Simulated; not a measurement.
# Single-point calculation of SnO₂

The run: single-point calculation of SnO₂ (R-3m, 3 atoms in the cell). Method and program: DFT, PBE, plane waves, PAW, PAW set soft_1, no spin polarisation.

The structure derives from a Materials Project entry. Some settings of this run were made unusual or wrong on purpose. Figures and captions count atoms from 1; the log counts them from 0 in places.

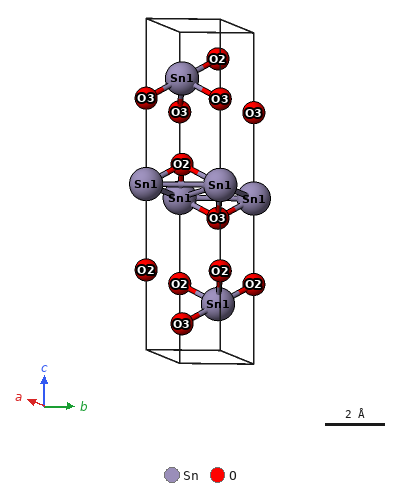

Figure 1. The structure (ball-and-stick view of the cell 3 times as large as that of the calculation, set on its symmetry axes, seen at an oblique angle; atoms are numbered from 1 in the order of the input). Near neighbours in the crystal (not all of them lie inside the picture): Sn has 6 O at 1.68 Å and 6 Sn at 2.52 Å; O has 3 Sn at 1.68 Å.

## Input
```yaml
crystal:
  lattice:
    - [1.25795181, 0.72627882, 3.82673063]
    - [-1.25795181, 0.72627882, 3.82673063]
    - [0.0, -1.45255763, 3.82673063]
  atoms:
    - { symbol: Sn, position: [0.5, 0.5, 0.5] }
    - { symbol: O, position: [0.2406435246, 0.2406435246, 0.2406435246] }
    - { symbol: O, position: [0.7593564754, 0.7593564754, 0.7593564754] }
basis:
  ecutwfc: 520.0
kpoints:
  mp_grid: { grid: [12, 12, 12] }
hamiltonian:
  xc: pbe
  pseudopotentials: { kind: paw, paw: { folder: soft_1 } }
scf:
  occupations: { method: gaussian, width: 0.05 }
  max_iter: 60
output:
  forces: true
  eigenvalues: true
  stress: true
```

Hardware: 1 thread of Arm Neoverse N1, 98 GiB of memory available, shared host.

Launch command:
```bash
dft run input.yaml --threads 1 --pin off --max-ram 2048MiB --backend cpu --events-out ev --progress --plain --runs-dir out
```

## Output
```
basis.fft_grid_basis auto: the FFT boxes are laid along the combinations [[1, 0, -1], [0, 1, -1], [0, 0, 1]] of the cell's own vectors, 2.516, 2.516 and 4.093 Å long. The dense box has 20×20×32 points. Along the cell's own vectors, as sized, it would have 32×32×32, 2.56 times as many. Of the 12 symmetry operations that the crystal satisfies within crystal.symmetry.tolerance (time reversal apart; of a slab, those that keep its plane) the dense box along the cell's own vectors carries 12, and the one as laid loses 8 of those. basis.fft_grid_basis: typed keeps the cell's own vectors: state it where this run's energies or levels are differenced outside the engine with another run's, or held beside a run that keeps those vectors.
Engine: dft, aarch64-unknown-linux-gnu
Pseudopotentials: kind: paw
Pseudopotential: Sn, paw, valence charge 14, recommended cutoff 420 eV (normal), [file]
Pseudopotential: O, paw, valence charge 6, recommended cutoff 420 eV (normal), [file]
Functional definition: PBE
  parameter kappa = 0.804
  parameter beta = 0.06672455060314922
  exchange = pbe_x(kappa = kappa, mu = beta*pi^2/3)
  correlation = pbe_c(beta = beta)
Crystal: 3 atoms, lattice volume = 20.977 Å³
Basis set: ecut = 520 eV, 561 PW (Γ), FFT grids on a1−a3, a2−a3, a3, exchange–correlation on 40×40×64 points (8 copies of the dense FFT grid, shifted against one another)
Bands: 17, of which v1, the nominal top of the filled ones, is band 13 counted from 1 (12 counted from 0)
Symmetry: 12 space group operations
Space group: R-3m (ITA 166), of the structure as read, at distance tolerance 2.8e-5 Å
k-points: 189 of 1728
Non-local potential: Sn, projectors of the file, l = 0: 2, l = 1: 2, l = 2: 2, l = 3: 1
Non-local potential: O, projectors of the file, l = 0: 2, l = 1: 2, l = 2: 1
PAW form: soft (Blöchl's): semilocal exchange-correlation on the pseudo side does not see the compensation charge
PAW one-centre angular grid: Sn, 590 points (default); XC on 64 Gauss nodes
PAW one-centre angular grid: O, 110 points (default); XC on 64 Gauss nodes
Initial density: superposition of atomic densities (chi_scale 0.1, normalization cell, long waves kept (reshape's long-wave potential 0.02 eV rms))
Initial wavefunctions: pseudopotential atomic-orbital guess
Functional: x = pbe(κ = 0.804, μ = 0.2195149727645171), c = pbe(β = 0.06672455060314922)
SCF iter   1: F=—  HF=-7143.265532 eV  |F-HF|=—  |Δ(HF+E_count)|=         —  Δρ=2.29e-1  dr2=7.86e0  ethr=3.10e-3  ⟨swp⟩=7.6  Hψ=21108  notcnv=0
preconditioner: auto → none  [insulator: Δε(μ)=9.743 eV  Ē_g=28.037 eV  σ=0.050 eV  W_gap=1.00  n_scr=2 (ndim 8)  ℏωp=41.3 eV  f_vac=0.000  D(μ)=0.00/eV (n_scr^D=0)  ε∞_Penn≈3.2]
SCF iter   2: F=—  HF=-7140.565168 eV  |F-HF|=—  |Δ(HF+E_count)|=    2.70e0  Δρ=4.92e-2  dr2=1.69e-1  ethr=3.10e-3  ⟨swp⟩=4.1  Hψ=9837  notcnv=0
SCF iter   3: F=—  HF=-7140.607847 eV  |F-HF|=—  |Δ(HF+E_count)|=   4.27e-2  Δρ=1.82e-2  dr2=2.74e-2  ethr=6.51e-4  ⟨swp⟩=3.3  Hψ=7509  notcnv=0
SCF iter   4: F=—  HF=-7140.632761 eV  |F-HF|=—  |Δ(HF+E_count)|=   2.49e-2  Δρ=6.01e-3  dr2=2.69e-3  ethr=1.05e-4  ⟨swp⟩=2.9  Hψ=5963  notcnv=0
SCF iter   5: F=—  HF=-7140.635156 eV  |F-HF|=—  |Δ(HF+E_count)|=   2.40e-3  Δρ=5.26e-4  dr2=2.75e-5  ethr=1.03e-5  ⟨swp⟩=2.7  Hψ=6847  notcnv=0
SCF iter   6: F=—  HF=-7140.635203 eV  |F-HF|=—  |Δ(HF+E_count)|=   4.62e-5  Δρ=1.27e-4  dr2=1.09e-6  ethr=1.06e-7  ⟨swp⟩=2.9  Hψ=6344  notcnv=0
SCF iter   7: F=-7140.635204 eV  HF=-7140.635204 eV  |F-HF|=1.65e-8  |Δ(HF+E_count)|=   1.12e-6  Δρ=1.27e-5  dr2=7.93e-9  ethr=3.85e-10  ⟨swp⟩=10.0  Hψ=21341  notcnv=0
SCF 1 converged in 7 iterations: F = -7140.635204 eV  dr2 = 7.93e-9
  greatest PAW one-centre occupation: 1.003 electrons in one spin orbital (limit 2), on the Sn atom at site 0 (counted from 0), in its partial waves of l = 2
```

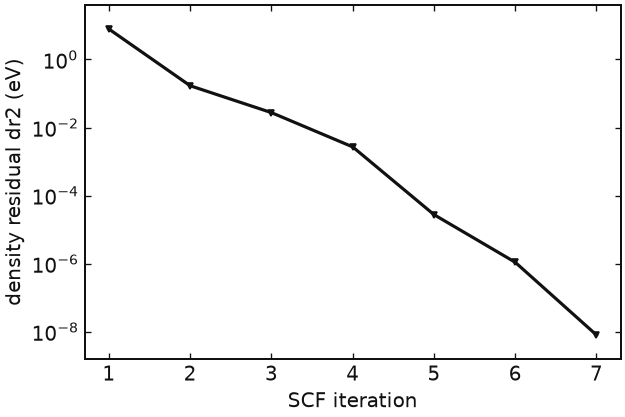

Figure 2. Convergence of the self-consistent field: density residual dr2 against the SCF iteration. The residual falls at every step.

```
SCF converged after 7 iterations
Free energy (F): -7140.635204 eV
Harris-Foulkes:  -7140.635204 eV  (|F-HF|=1.65e-8)
Internal energy: -7140.635204 eV  (E = F + TS)
E sigma→0 (E₀):  -7140.635204 eV
Fermi energy:    24.489385 eV
--- Per-component energies (eV) ---
  E_band       = 182.740714
  E_kinetic    = 572.726126
  E_local      = -1457.981473  (includes V_loc(G=0)·N_el)
  E_nonlocal   = 272.394854
  E_hartree    = 753.387951
  E_xc         = -282.152042
  E_vxc        = -280.879986  (∫ρ·V_xc dr)
  E_paw        = -4713.179666  (= ΣΔE_a)
  E_vpaw       = -430.295298  (= ΣTr[D̂ρ^β])
  E_aug_tail   = 0.000527  (compensation charges beyond the density's cutoff)
  E_ewald      = -2285.831482
  E_smearing   = -0.000000  (= −TS)
  E_closure    = 0.000000  (closes the sum)
  Σ components = -7140.635204   (vs F -7140.635204, Δ=0.00e0)
--- Forces (eV/Å), atoms counted from 1 ---
  atom   1  Sn    -0.00000000     0.00000000     0.00000000
  atom   2  O      0.00000000     0.00000001    21.87800838
  atom   3  O     -0.00000000    -0.00000001   -21.87800838
  max |Σ_I F_I| component: 7.11e-15 eV/Å
--- Stress (GPa, compression-positive) ---
      591.202797       0.000000       0.000000
        0.000000     591.202797      -0.000000
        0.000000      -0.000000     323.101414
  P = ⅓ Tr σ = 501.8357 GPa (5018.357 kbar)
--- Band table (eV; the first three rows and the last of 189) ---
  k-point 0: bands = ["-6.7872", "-1.7662", "-1.7662", "-0.0849", "-0.0564", "0.5737", "0.5737", "13.6636", "16.8768", "16.8768", "17.4989", "20.0756", "20.0756", "28.7933", "28.8863", "38.1601", "38.1601"]
  k-point 1: bands = ["-6.5816", "-2.4462", "-1.6482", "-0.1459", "-0.0048", "0.5425", "1.3885", "13.6921", "16.4326", "16.8177", "17.6323", "19.5359", "19.9291", "29.2030", "29.4371", "37.3760", "38.6091"]
  k-point 2: bands = ["-6.0268", "-3.4651", "-1.3293", "-0.3552", "0.1731", "0.4780", "2.8473", "13.7643", "15.3347", "16.5423", "17.8746", "18.2763", "19.6543", "30.2017", "30.7516", "35.9629", "37.4217"]
  k-point 188: bands = ["-6.6063", "-1.7611", "-1.7611", "-0.8846", "0.4041", "0.5778", "0.5778", "14.4141", "16.6124", "16.6942", "16.6942", "20.2318", "20.2318", "29.3467", "30.7561", "34.2012", "38.8487"]
```

## What the run reported

```csv
quantity,value
outcome,converged
space group (tolerance 0.01 Å),R-3m (166)
electrons treated,26
free energy,−7140.6352 eV
Fermi energy,24.489 eV
gap on the k-point mesh,8.47 eV
pressure,501.84 GPa
largest force (length of the vector),21.878 eV/Å
wall time,12 s
peak memory,0.34 GiB
```

## What went wrong

This input holds a deliberate fault: a lattice far too small (`crystal.lattice`). The atoms are squeezed together and the pressure is enormous. The program still converged, but the numbers can't be taken as results for the intended system.
